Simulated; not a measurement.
# AlH6NSSi2: one molecule under many settings, part 2 of 2

Gaussian basis; the settings change from run to run.

### 6 HSE06/6-31G*

This run has atoms shaken by 0.08 Å.

in.yaml reads:

```yaml
crystal:
  periodic: [false, false, false]
  atoms:
    - {symbol: Si, position_ang: [-1.707901, -0.221641, 1.009968]}
    - {symbol: Si, position_ang: [0.435344, 0.584300, 0.386474]}
    - {symbol: N, position_ang: [1.465486, -0.581808, -0.199147]}
    - {symbol: Al, position_ang: [1.353143, -0.181178, -1.962479]}
    - {symbol: S, position_ang: [0.414736, 1.778703, -1.509026]}
    - {symbol: H, position_ang: [-2.698027, 1.109124, 1.544932]}
    - {symbol: H, position_ang: [-2.403305, -0.760875, -0.081584]}
    - {symbol: H, position_ang: [-1.775910, -0.873776, 2.231978]}
    - {symbol: H, position_ang: [1.128147, 1.483657, 1.351853]}
    - {symbol: H, position_ang: [1.688209, -1.256132, 0.270177]}
    - {symbol: H, position_ang: [2.114302, -0.809386, -3.064615]}
basis:
  gaussian: {orbitals: "6-31G*"}
hamiltonian: {xc: {name: HSE06}}
```

Command:

```bash
dft run in.yaml --threads 4 --pin off --events-out ev --progress --plain --max-ram 10444MiB
```

Output, shortened:

```text
Functional definition: HSE06
  name "HSE06"
  cite "Heyd, Scuseria & Ernzerhof, J. Chem. Phys. 118, 8207 (2003) doi:10.1063/1.1564060"
  cite "Krukau, Vydrov, Izmaylov & Scuseria, J. Chem. Phys. 125, 224106 (2006) doi:10.1063/1.2404663"
  cite "Heyd & Scuseria, J. Chem. Phys. 120, 7274 (2004) doi:10.1063/1.1668634"
  cite "Ernzerhof & Perdew, J. Chem. Phys. 109, 3313 (1998) doi:10.1063/1.476928"
  cite "Perdew, Burke & Ernzerhof, Phys. Rev. Lett. 77, 3865 (1996) doi:10.1103/PhysRevLett.77.3865"
  parent pbe
[...]
  # The whole range is PBE's own exchange, as in plane waves. The composition of these papers is wPBEh.
[...]
989 factors; integrals over basis functions are off by at most 7.4e-4 eV
143 factors; integrals over basis functions are off by at most 3.0e-7 eV
[...]
mean field -34758.36418544 eV, -1277.3463237495 hartree, gradient 2.2e-5 eV, S^2 0.000000; 0 other end points of the search recorded, 0 dependent functions left out
reference -34758.36423742 eV, -1277.3463256596 hartree; 35, 35 occupied and 68, 68 virtual orbitals, 989 factors
Total energy: -34758.36423742 eV, -1277.3463256596 hartree
```

It took 1.2 s on 4 threads of INTEL XEON PLATINUM 8581C at 2.10GHz, shared host; peak memory 0.25 GiB.

### 7 PBE0/6-31++G**

Set apart from the defaults: unrestricted orbitals.

in.yaml reads:

```yaml
crystal:
  periodic: [false, false, false]
  atoms:
    - {symbol: Si, position_ang: [-1.724931, -0.054024, 1.110298]}
    - {symbol: Si, position_ang: [0.389641, 0.601426, 0.349885]}
    - {symbol: N, position_ang: [1.380447, -0.698098, -0.235007]}
    - {symbol: Al, position_ang: [1.451058, -0.159451, -1.931441]}
    - {symbol: S, position_ang: [0.232609, 1.618024, -1.550666]}
    - {symbol: H, position_ang: [-2.567428, 1.134581, 1.414039]}
    - {symbol: H, position_ang: [-2.393895, -0.871434, 0.062150]}
    - {symbol: H, position_ang: [-1.611891, -0.875204, 2.349721]}
    - {symbol: H, position_ang: [1.063410, 1.469247, 1.358329]}
    - {symbol: H, position_ang: [1.721231, -1.468779, 0.313775]}
    - {symbol: H, position_ang: [2.125248, -0.753289, -3.220483]}
basis:
  gaussian: {orbitals: "6-31++G**"}
magnetization: {spin_polarized: true, initial_magnetization: 0}
hamiltonian: {xc: {name: PBE0}}
```

Same command.

Output:

```text
Functional definition: PBE0
  name "PBE0"
  cite "Adamo & Barone, J. Chem. Phys. 110, 6158 (1999) doi:10.1063/1.478522"
  cite "Perdew, Burke & Ernzerhof, Phys. Rev. Lett. 77, 3865 (1996) doi:10.1103/PhysRevLett.77.3865"
  parent pbe
  parameter a = 0.25
  parameter kappa = 0.804
  parameter beta = 0.06672455060314922
  exchange = (1 - a)*pbe_x(kappa = kappa, mu = beta*pi^2/3) + a*exact_x
  correlation = pbe_c(beta = beta)
1268 factors; integrals over basis functions are off by at most 9.7e-4 eV
mean field evaluation 1: about -34752.0616 eV, gradient 4.7e1 eV
mean field evaluation 2: about -34723.4470 eV, gradient 8.1e1 eV
mean field evaluation 4: about -34761.1802 eV, gradient 5.9e0 eV
mean field evaluation 8: about -34761.5941 eV, gradient 2.4e-1 eV
mean field evaluation 16: about -34761.5944 eV, gradient 3.5e-5 eV
mean field -34761.59442689 eV, -1277.4650329333 hartree, gradient 3.5e-5 eV, S^2 0.000000; 0 other end points of the search recorded, 0 dependent functions left out
reference -34761.59450591 eV, -1277.4650358373 hartree; 35, 35 occupied and 112, 112 virtual orbitals, 1268 factors
Total energy: -34761.59450591 eV, -1277.4650358373 hartree
```

Wall time 2.8 s (4 threads of INTEL XEON PLATINUM 8581C at 2.10GHz, shared host); peak memory 0.58 GiB.

⟨S²⟩ 0.000.

### 8 B2GP-PLYP/def2-TZVPD

Options: charge -1, multiplicity 2, atoms shaken by 0.03 Å.

in.yaml reads:

```yaml
crystal:
  periodic: [false, false, false]
  atoms:
    - {symbol: Si, position_ang: [-1.716889, -0.035977, 1.164012]}
    - {symbol: Si, position_ang: [0.336976, 0.592714, 0.358114]}
    - {symbol: N, position_ang: [1.384371, -0.768404, -0.257765]}
    - {symbol: Al, position_ang: [1.479471, -0.195083, -1.953757]}
    - {symbol: S, position_ang: [0.231220, 1.611945, -1.547966]}
    - {symbol: H, position_ang: [-2.553803, 1.135691, 1.406899]}
    - {symbol: H, position_ang: [-2.429106, -0.842161, 0.073395]}
    - {symbol: H, position_ang: [-1.679146, -0.847594, 2.351531]}
    - {symbol: H, position_ang: [1.070302, 1.516074, 1.359061]}
    - {symbol: H, position_ang: [1.718307, -1.466519, 0.359966]}
    - {symbol: H, position_ang: [2.131749, -0.771468, -3.264564]}
basis:
  gaussian: {orbitals: def2-TZVPD}
total_charge: -1
magnetization: {spin_polarized: true, initial_magnetization: 1}
hamiltonian: {xc: {name: B2GP-PLYP}}
```

Launched as before.

Output, shortened:

```text
Functional definition: B2GP-PLYP
  name "B2GP-PLYP"
  cite "Karton, Tarnopolsky, Lamère, Schatz & Martin, J. Phys. Chem. A 112, 12868 (2008) doi:10.1021/jp801805p"
  cite "Becke, Phys. Rev. A 38, 3098 (1988) doi:10.1103/PhysRevA.38.3098"
  cite "Lee, Yang & Parr, Phys. Rev. B 37, 785 (1988) doi:10.1103/PhysRevB.37.785"
[...]
1765 factors; integrals over basis functions are off by at most 8.2e-4 eV
[...]
mean field -34752.04762860 eV, -1277.1141945671 hartree, gradient 6.4e-6 eV, S^2 0.753550; 6 other end points of the search recorded, 0 dependent functions left out
21 core orbitals not correlated: weight in the atoms' cores, before any rotation towards them, 1.000 or more for the frozen orbitals, at most 0.000 for the correlated occupied ones
reference -34752.04779023 eV, -1277.1142005069 hartree; 15, 14 occupied and 230, 231 virtual orbitals, 1765 factors
second order -22.31643833 eV of doubles, -0.00000000 eV of singles
Total energy: -34760.08170803 eV, -1277.4094415404 hartree
```

Wall time 37 s (4 threads of INTEL XEON PLATINUM 8581C at 2.10GHz, shared host); peak memory 1.3 GiB.

⟨S²⟩ 0.754.

### 9 PBE/aug-cc-pVTZ

Options: coordinates scaled by 1.05, relativity set to none, high accuracy.

in.yaml reads:

```yaml
crystal:
  periodic: [false, false, false]
  atoms:
    - {symbol: Si, position_ang: [-1.811178, -0.056725, 1.165812]}
    - {symbol: Si, position_ang: [0.409123, 0.631498, 0.367379]}
    - {symbol: N, position_ang: [1.449469, -0.733003, -0.246757]}
    - {symbol: Al, position_ang: [1.523611, -0.167424, -2.028013]}
    - {symbol: S, position_ang: [0.244240, 1.698925, -1.628200]}
    - {symbol: H, position_ang: [-2.695799, 1.191310, 1.484741]}
    - {symbol: H, position_ang: [-2.513589, -0.915005, 0.065258]}
    - {symbol: H, position_ang: [-1.692485, -0.918964, 2.467207]}
    - {symbol: H, position_ang: [1.116580, 1.542709, 1.426245]}
    - {symbol: H, position_ang: [1.807293, -1.542218, 0.329464]}
    - {symbol: H, position_ang: [2.231511, -0.790953, -3.381507]}
basis:
  gaussian: {orbitals: aug-cc-pVTZ}
hamiltonian: {xc: {name: PBE}, pseudopotentials: {relativity: none}}
accuracy: high
```

The command is unchanged.

Output:

```text
Functional definition: PBE
  name "PBE"
  cite "Perdew, Burke & Ernzerhof, Phys. Rev. Lett. 77, 3865 (1996) doi:10.1103/PhysRevLett.77.3865"
  parent pbe
  parameter kappa = 0.804
  parameter beta = 0.06672455060314922
  exchange = pbe_x(kappa = kappa, mu = beta*pi^2/3)
  correlation = pbe_c(beta = beta)
5881 factors; integrals over basis functions are off by at most 3.1e-9 eV
mean field evaluation 1: about -34747.2264 eV, gradient 8.3e1 eV
mean field evaluation 2: about -34658.0105 eV, gradient 1.6e2 eV
mean field evaluation 4: about -34759.1440 eV, gradient 2.8e1 eV
mean field evaluation 8: about -34761.4969 eV, gradient 3.5e-1 eV
mean field evaluation 16: about -34761.4914 eV, gradient 2.9e-4 eV
mean field -34761.49144598 eV, -1277.4612484544 hartree, gradient 3.4e-8 eV, S^2 0.000000; 0 other end points of the search recorded, 0 dependent functions left out
reference -34761.49145620 eV, -1277.4612488300 hartree; 35, 35 occupied and 349, 349 virtual orbitals, 5881 factors
Total energy: -34761.49145620 eV, -1277.4612488300 hartree
```

Run time: 27 s. Hardware: 4 threads of INTEL XEON PLATINUM 8581C at 2.10GHz, shared host; peak memory 5 GiB.

### 10 BLYP/x2c-TZVPPall

Options: finite nuclei.

in.yaml reads:

```yaml
crystal:
  periodic: [false, false, false]
  atoms:
    - {symbol: Si, position_ang: [-1.724931, -0.054024, 1.110298]}
    - {symbol: Si, position_ang: [0.389641, 0.601426, 0.349885]}
    - {symbol: N, position_ang: [1.380447, -0.698098, -0.235007]}
    - {symbol: Al, position_ang: [1.451058, -0.159451, -1.931441]}
    - {symbol: S, position_ang: [0.232609, 1.618024, -1.550666]}
    - {symbol: H, position_ang: [-2.567428, 1.134581, 1.414039]}
    - {symbol: H, position_ang: [-2.393895, -0.871434, 0.062150]}
    - {symbol: H, position_ang: [-1.611891, -0.875204, 2.349721]}
    - {symbol: H, position_ang: [1.063410, 1.469247, 1.358329]}
    - {symbol: H, position_ang: [1.721231, -1.468779, 0.313775]}
    - {symbol: H, position_ang: [2.125248, -0.753289, -3.220483]}
basis:
  gaussian: {orbitals: x2c-TZVPPall, nuclear_model: gaussian}
hamiltonian: {xc: {name: BLYP}}
output: {forces: true}
```

Launched as before.

Output, shortened:

```text
Functional definition: BLYP
  name "BLYP"
  cite "Becke, Phys. Rev. A 38, 3098 (1988) doi:10.1103/PhysRevA.38.3098"
  cite "Lee, Yang & Parr, Phys. Rev. B 37, 785 (1988) doi:10.1103/PhysRevB.37.785"
[...]
1672 factors; their error is unknown
[...]
mean field -34855.18725828 eV, -1280.9045060473 hartree, gradient 2.5e-5 eV, S^2 0.000000; 0 other end points of the search recorded, 0 dependent functions left out
[...]
reference -34855.18768499 eV, -1280.9045217286 hartree; 35, 35 occupied and 248, 248 virtual orbitals, 1672 factors
Total energy: -34855.18768499 eV, -1280.9045217286 hartree
Relativity: scalar
Atom 0 at    -1.724931    -0.054024     1.110298 Å, force    -0.148834    -0.043709     0.083107 eV/Å
Atom 1 at     0.389641     0.601426     0.349885 Å, force    -0.143222     0.208770     0.497695 eV/Å
Atom 2 at     1.380447    -0.698098    -0.235007 Å, force     0.153034    -0.194698     0.008830 eV/Å
Atom 3 at     1.451058    -0.159451    -1.931441 Å, force     0.239214    -0.163140    -0.505393 eV/Å
Atom 4 at     0.232609     1.618024    -1.550666 Å, force    -0.180981     0.484642    -0.358947 eV/Å
Atom 5 at    -2.567428     1.134581     1.414039 Å, force    -0.046404     0.023370     0.019560 eV/Å
Atom 6 at    -2.393895    -0.871434     0.062150 Å, force    -0.038282    -0.025055    -0.013409 eV/Å
Atom 7 at    -1.611891    -0.875204     2.349721 Å, force    -0.020092    -0.028848     0.043157 eV/Å
Atom 8 at     1.063410     1.469247     1.358329 Å, force     0.036898     0.038240     0.060466 eV/Å
Atom 9 at     1.721231    -1.468779     0.313775 Å, force     0.134724    -0.281592     0.181878 eV/Å
Atom 10 at     2.125248    -0.753289    -3.220483 Å, force     0.013943    -0.017980    -0.016945 eV/Å
Dipole moment:     0.263266    -0.368578     0.070208 e Å
```

Wall time 2.9 s (4 threads of INTEL XEON PLATINUM 8581C at 2.10GHz, shared host); peak memory 0.49 GiB.

Largest force 0.630 eV/Å, dipole 2.20 D.

### 11 The runs in one table

| level | charge | multiplicity | geometry | functions | energy (eV) | time |
| --- | --- | --- | --- | --- | --- | --- |
| revPBE/aug-cc-pVTZ | 0 | 3 | relaxed | 384 | -34768.529 | 1.9 min |
| B3LYP/aug-cc-pVTZ | 0 | 1 | relaxed | 384 | -34782.688 | 50 s |
| r2SCANh/pcseg-2 | 1 | 2 | scaled | 250 | -34764.821 | 61 s |
| r2SCAN/def2-TZVPP | 0 | 1 | relaxed | 283 | -34776.743 | 7 s |
| HSE06/6-31G* | 0 | 1 | shaken | 103 | -34758.364 | 1.2 s |
| PBE0/6-31++G** | 0 | 1 | relaxed | 147 | -34761.595 | 2.8 s |
| B2GP-PLYP/def2-TZVPD | -1 | 2 | shaken | 266 | -34760.082 | 37 s |
| PBE/aug-cc-pVTZ | 0 | 1 | scaled | 384 | -34761.491 | 27 s |
| BLYP/x2c-TZVPPall | 0 | 1 | relaxed | 283 | -34855.188 | 2.9 s |

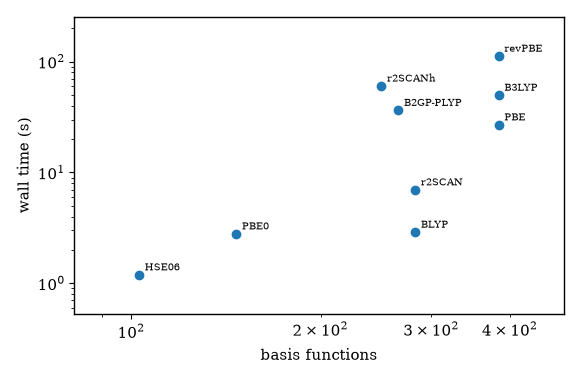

Wall time against the number of basis functions (shared host).

### 12 Summary of results

The summary covers parts 1 to 2.

| quantity | value |
| --- | --- |
| runs | 9 |
| quickest | HSE06/6-31G*, 1.2 s |
| slowest | revPBE/aug-cc-pVTZ, 1.9 min |
| spread of total energies, same state and geometry | 93.6 eV |
| dipole, same state and geometry | 2.20 to 2.36 D |

revPBE/aug-cc-pVTZ took 94 times as long as HSE06/6-31G*. The jobs differ in tasks and options as well as level. Total energies at one charge and spin differ by 94 eV between levels, so only differences within one level mean anything. Some of these runs are scalar-relativistic and others not, which shifts the totals of all-electron atoms past neon by several eV an atom and more; core potentials, where a basis has them, take the core out of the total altogether. At the PBE0-D4/def2-TZVP geometry and in the same state, the sound runs without point charges leave forces up to 0.63 eV/Å (BLYP/x2c-TZVPPall). At that geometry and state the dipole changes by 7 % between the lowest and highest value.

Hardware used for the timed runs behind this: 4 threads of Intel Xeon Platinum 8581C. The machines were shared, and the program was a development build.
